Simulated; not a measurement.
# Mg_i (void) (+2) in a 54-atom cell of GaN (F-43m), part 2 of 2

Wanted: the geometry of Mg_i (void) at charge +2 in GaN (F-43m), and the states that it brings. We take a cell of 54 host atoms with 1 Mg put in.

Plane-wave PAW DFT, r2SCAN; relaxation and single points of a defect supercell at fixed charge in a uniform background.

So far: Starting point; Geometry, r2SCAN.

## 3. Single point

Level of this step: plane-wave PAW DFT, r2SCAN; single point of a charged defect supercell on the structure relaxed with r2SCAN; PAW set soft_1.

This run also reports how far each state near the gap is spread.

The input, qp2.point/input.yaml:

```yaml
crystal:
  checkpoint: "../qp2.relax.run"
  host: checkpoint
total_charge: 2
basis:
  ecutwfc: 500
  xc_grid: 2
hamiltonian:
  xc: r2scan
  pseudopotentials: { kind: paw, paw: { folder: soft_1 } }
kpoints:
  mp_grid: { grid: [2, 2, 2], shift: [0.5, 0.5, 0.5] }
scf:
  occupations: { method: fixed }
  max_iter: 100
output:
  forces: true
  eigenvalues: true
  charged_corrections:
    epsilon: 6.0
    static_epsilon: 10.56
    defect_position: [0.25, 0.25, 0.916667]
  eigenstates: { localisation: true }
  populations: true
  band_densities: [{ bands: [v1, v1] }, { bands: [c1, c1] }]
  write_density: true
  write_potential: true
  volumetric_format: npy
checkpoint:
  read: "../qp2.relax.run"
  write: "../qp2.point.run"
  compress: false
  write_wavefunctions: false
  write_every: 100000
```

Launch:

```sh
$ dft run input.yaml --threads 4 --pin off --max-ram 15073MiB --backend cpu --events-out ev --progress --plain --runs-dir out
```

Numbers of over 12 decimals in the logs are rounded to 6 here.

Log:

```text
[...]
Warning: the atoms were moved onto the symmetric positions of the space group found under crystal.symmetry.tolerance 1.0e-5 (fractional; [...]
Warning: at least one further symmetry operation maps every atom of the structure, as the run holds it, onto an atom to within 2.03e-5 (fractional), and is not used: no operation is sought that the atoms, as the run holds them, miss by more than 2.00e-5, [...]
Warning: checkpoint.read: the run can stay near the saved state's solution: 43 site(s) moved relative to the saved geometry (max |Δs| = 5.308e-6 fractional); [...]
crystal.checkpoint: the structure is that of <dir>, a `relax` run, at its step 5: its result, under r2scan at a charge of 2 e; 55 atoms read, 0 with a starting moment; crystal.structure_sha256 for this input is
[...]
Crystal: 55 atoms, lattice volume = 614.353 Å³
Basis set: ecut = 500 eV, 15593 PW (Γ), exchange–correlation on 144×144×144 points (8 copies of the dense FFT grid, shifted against one another)
Bands: 302, of which v1, the nominal top of the filled ones, is band 247 counted from 1 (246 counted from 0)
Symmetry: 2 space group operations
[...]
k-points: 3 of 8 (time reversal used)
[...]
SCF iter   1: F=—  HF=-114706.887566 eV  |F-HF|=—  |Δ(HF+E_count)|=         —  Δρ=1.85e-6  dr2=1.85e-8  dr2_τ=3.45e-7  ethr=4.36e-8  ⟨swp⟩=4.0  Hψ=5772  notcnv=0  defer=159
eigensolver tolerance schedule: the retry pair's looser diagonalisation over-reported the residual by 11661.25 of it (diagonalisation noise at 0.20 of the residual, at the tolerance the schedule requests for it); [...]
[...]
SCF iter   2: F=—  HF=-114706.887535 eV  |F-HF|=—  |Δ(HF+E_count)|=   3.17e-5  Δρ=1.13e-6  dr2=7.70e-9  dr2_τ=3.35e-10  ethr=3.74e-12  ⟨swp⟩=13.7  Hψ=7693  notcnv=0
SCF iter   3: F=-114706.887535 eV  HF=-114706.887535 eV  |F-HF|=1.16e-10  |Δ(HF+E_count)|=   1.72e-9  Δρ=5.76e-7  dr2=2.19e-9  dr2_τ=1.85e-10  ethr=1.56e-12  ⟨swp⟩=5.0  Hψ=5136  notcnv=0
SCF 1 converged in 3 iterations: F = -114706.887535 eV  dr2 = 2.19e-9
[...]
SCF converged after 3 iterations
Free energy (F): -114706.887535 eV
[...]
Internal energy: -114706.887535 eV  (E = F + TS)
E sigma→0 (E₀):  -114706.887535 eV
Fermi energy:    9.644696 eV
[...]
--- Forces (eV/Å), atoms counted from 1 ---
  atom   1  Ga     0.00083303     0.00102017     0.00117668
  atom   2  N     -0.00048159     0.00060305    -0.00067312
  [... 4 atoms left out ...]
  atom   7  Ga    -0.00021860    -0.00097304    -0.00097304
  atom   8  N      0.00195904     0.00077129     0.00077129
  [... 3 atoms left out ...]
  atom  12  N     -0.00048159    -0.00067312     0.00060305
  [... 6 atoms left out ...]
  atom  19  Ga     0.00144036    -0.00057589    -0.00006739
  atom  20  N      0.00025469     0.00079697     0.00010274
  [... 3 atoms left out ...]
  atom  24  N     -0.00178228     0.00020258     0.00020258
  atom  25  Ga    -0.00140017    -0.00069561    -0.00069561
  [... 4 atoms left out ...]
  atom  30  N      0.00025469     0.00010274     0.00079697
  [... 24 atoms left out ...]
  atom  55  Mg    -0.00010756     0.00030077     0.00030077
  max |Σ_I F_I| component: 1.13e-3 eV/Å
--- Charged-cell corrections in eV (Makov–Payne, q = +2.000 e, ε = 6.000 of the electrons, 10.560 with the ions) ---
[...]
E_corr1          = +1.630788  (monopole, q²α_M/2εL)
  F Makov-Payne    = n/a  (the rows are of the electrons' constant alone; dft place-levels tells what screens the charge)
[...]
--- Band table (eV) ---
[...]
[... further k-points left out ...]
--- Löwdin populations: 55 sites ---
  site symbol       q [e]
     0     Ga     12.1449
     1      N      5.8541
  [... 4 atoms left out ...]
     6     Ga     12.2694
     7      N      5.8541
  [... 3 atoms left out ...]
    11      N      5.8541
  [... 6 atoms left out ...]
    18     Ga     12.2694
    19      N      5.8541
  [... 3 atoms left out ...]
    23      N      5.8541
    24     Ga     12.2697
  [... 4 atoms left out ...]
    29      N      5.8541
  [... 24 atoms left out ...]
    54     Mg      8.2392
  spilling = 0.001756 (of n_electrons = 494.000000)
--- Band densities, each state counted as filled ---
  window                                       electrons  max residual (eV)  cut levels
  bands: [v1, v1]                               2.000000            8.8e-10           1
  bands: [c1, c1]                               2.000000             9.4e-5           0
```

The job ended after 42 s (4 threads of AMD EPYC 7R13 (Zen 3), shared host; peak memory 3.6 GiB; 2.7 min of CPU time).

States next to the filling edge at the first k-point, on the run's own zero (eigenstates.tsv). The participation number counts the atoms that a state is spread over, of 55; bands count from 0.

| spin | band | energy (eV) | occupation | participation | largest share on | share |
| --- | --- | --- | --- | --- | --- | --- |
| both | 241 | 8.961 | 2.00 | 25.6 | N52 | 0.08 |
| both | 242 | 8.969 | 2.00 | 29.6 | N10 | 0.05 |
| both | 243 | 9.171 | 2.00 | 34.9 | N6 | 0.04 |
| both | 244 | 9.171 | 2.00 | 34.9 | N34 | 0.05 |
| both | 245 | 9.645 | 2.00 | 31.4 | N52 | 0.05 |
| both | 246 | 9.645 | 2.00 | 31.4 | N52 | 0.05 |
| both | 247 | 12.431 | 0.00 | 51.8 | Ga7 | 0.03 |
| both | 248 | 14.061 | 0.00 | 42.4 | Ga19 | 0.05 |
| both | 249 | 14.094 | 0.00 | 42.6 | Ga7 | 0.05 |
| both | 250 | 14.095 | 0.00 | 42.6 | Ga19 | 0.05 |
| both | 251 | 14.462 | 0.00 | 48.8 | N26 | 0.03 |

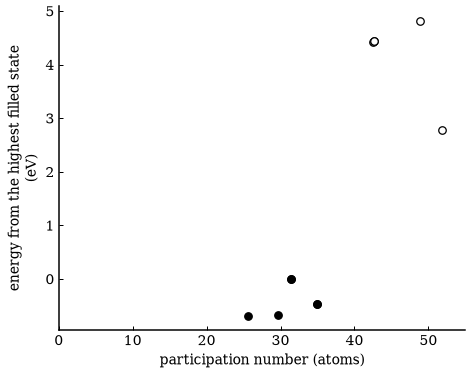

States next to the filling edge at the first k-point: energy against spread. Filled marks are occupied, open marks empty.

Under r2SCAN at the first k-point of a 2×2×2 shifted mesh, the highest filled state is spread over 31 of 55 atoms, and the lowest empty one, 2.79 eV above it, is spread over 52 of 55 atoms.

Valence electrons by atom (Löwdin), nearest atoms first, with the excess over far atoms of the same element, which can also hold differences between inequivalent host sites (the log counts sites from 0):

| atom | distance from the centre (Å) | electrons | excess |
| --- | --- | --- | --- |
| Mg55 | 0.00 | 8.239 | - |
| N8 | 2.19 | 5.854 | 0.068 |
| N20 | 2.19 | 5.854 | 0.068 |
| N30 | 2.19 | 5.854 | 0.068 |
| N2 | 2.19 | 5.854 | 0.068 |
| N12 | 2.19 | 5.854 | 0.068 |
| N24 | 2.19 | 5.854 | 0.068 |
| Ga25 | 2.22 | 12.270 | 0.140 |

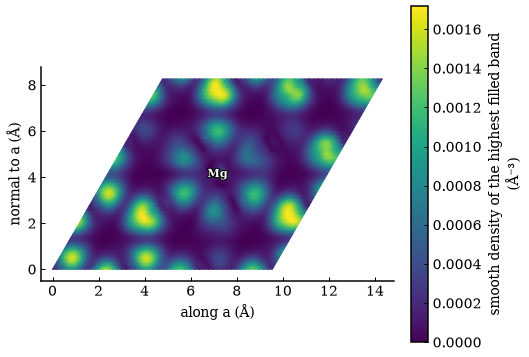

Smooth density of the highest filled band in the ac plane at fractional y = 0.250, through the centre, with atoms of Mg within 0.45 Å of it.

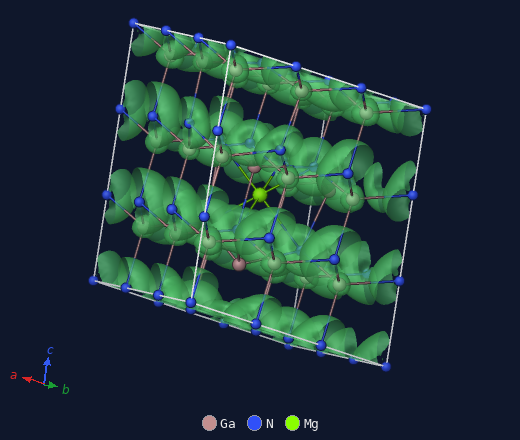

Surface of smooth density of the highest filled band = 0.007 Å⁻³, which holds about 70 % of the integral of its size. Bonds to atoms that aren't drawn are left out.

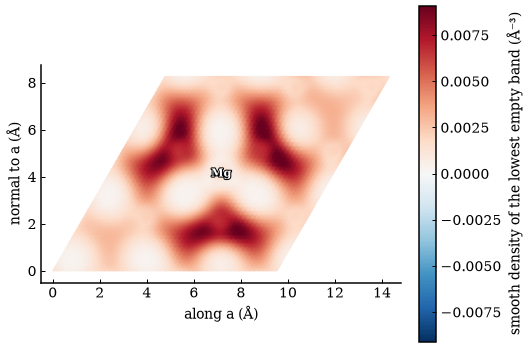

Smooth density of the lowest empty band in the ac plane at fractional y = 0.250, through the centre, with atoms of Mg within 0.45 Å of it.

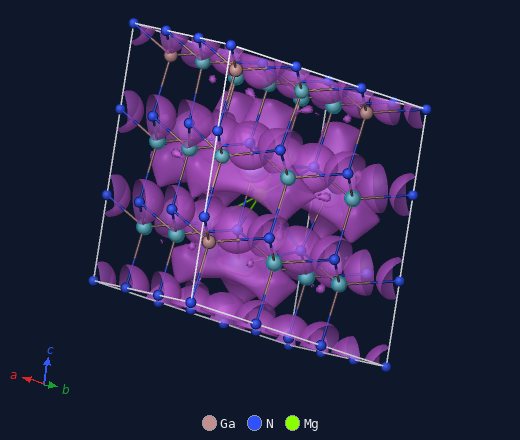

Surfaces of smooth density of the lowest empty band = ±0.0056 Å⁻³, which hold about 50 % of the integral of its size. The two colours are the two signs. Bonds to atoms that aren't drawn are left out.

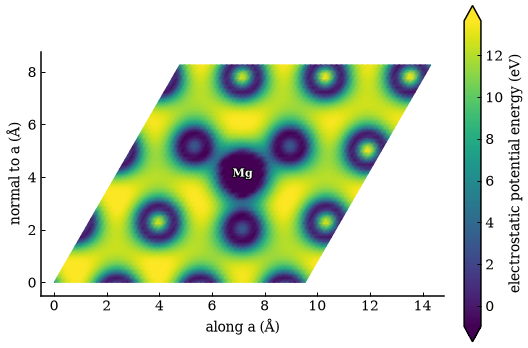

Electrostatic potential energy in the ac plane at fractional y = 0.250, through the centre, with atoms of Mg within 0.45 Å of it. With pseudopotentials it is smooth inside the atoms' cores, unlike the true potential.

From the caveats of place-levels on the r2SCAN run of this state at a 2×2×2 shifted mesh, each cut to its opening words:

- charge +2: it parts from the run at its places by a charge that spreads by about 2.6 Å along one vector (1.3 Å or more is wide), by its potential at epsilon 6, taken for [...]
- charge +2: its alignment with the host at atomic sites is doubtful: the mean over the far sites moves by -0.1845 eV from their farther parts to their nearer, more than [...]

## 4. Results

| Quantity | Value |
| --- | --- |
| charge | +2 |
| total moment | none, the run has no spin polarisation |
| energy gained in the first finished relaxation of this state as set up | 8.93 eV, from the start as set up |
| largest displacement from the places given at the start | 0.28 Å |
| neighbours of Mg55 | N 2.19, N 2.19, N 2.19, N 2.19, N 2.19, N 2.19, Ga 2.23, Ga 2.23, Ga 2.23, Ga 2.23 Å |
| highest filled state at the first k-point | spread over 31 of 55 atoms |
| lowest empty state at the first k-point | 2.79 eV above it, spread over 52 of 55 atoms |

What this shows: At charge +2 the cell relaxes by 8.93 eV from its start (a figure that depends in part on that start) in its first finished relaxation; after the last one (r2SCAN) atoms stand up to 0.28 Å from the places given at the start; at the first k-point the highest filled state is spread over 31 of 55 atoms and the lowest empty one lies 2.79 eV above it. place-levels (r2SCAN) holds charge +2 at 0 μB, and puts (+2/+1) at 2.20 eV (with band filling) (no change of the lowest state) above the valence top, with a gap of 2.17 eV. The energy fell by 8.926 eV from the randomly displaced start; against the sites as typed, Ga25 ends farthest off, by 0.28 Å, once the mean shift is taken out. Against a neutral run at the same places, place-levels reads the difference in charge as wide (2.57 Å where it is widest against the cell, wide from 1.35 Å); the carrier so read can be that of either run. What this leaves open: r2SCAN makes the gap too small and tends to spread out bound carriers.

[Logs are printed without paths, hosts, clocks, repeated set-up lines and the standing remarks that a program may print on its own settings, such as how far it seeks lower states.]

[Hosts, paths, dates, database ids (printed as entryN), source tags and the programs' standing remarks are cut or masked in the printed files.]

[A defect's name tells the site on which it was built; relaxed atoms can leave that site.]

[For some hosts the program warned that the k-mesh of the response run may be too coarse for force constants and the static dielectric constant; such warnings are not shown here.]
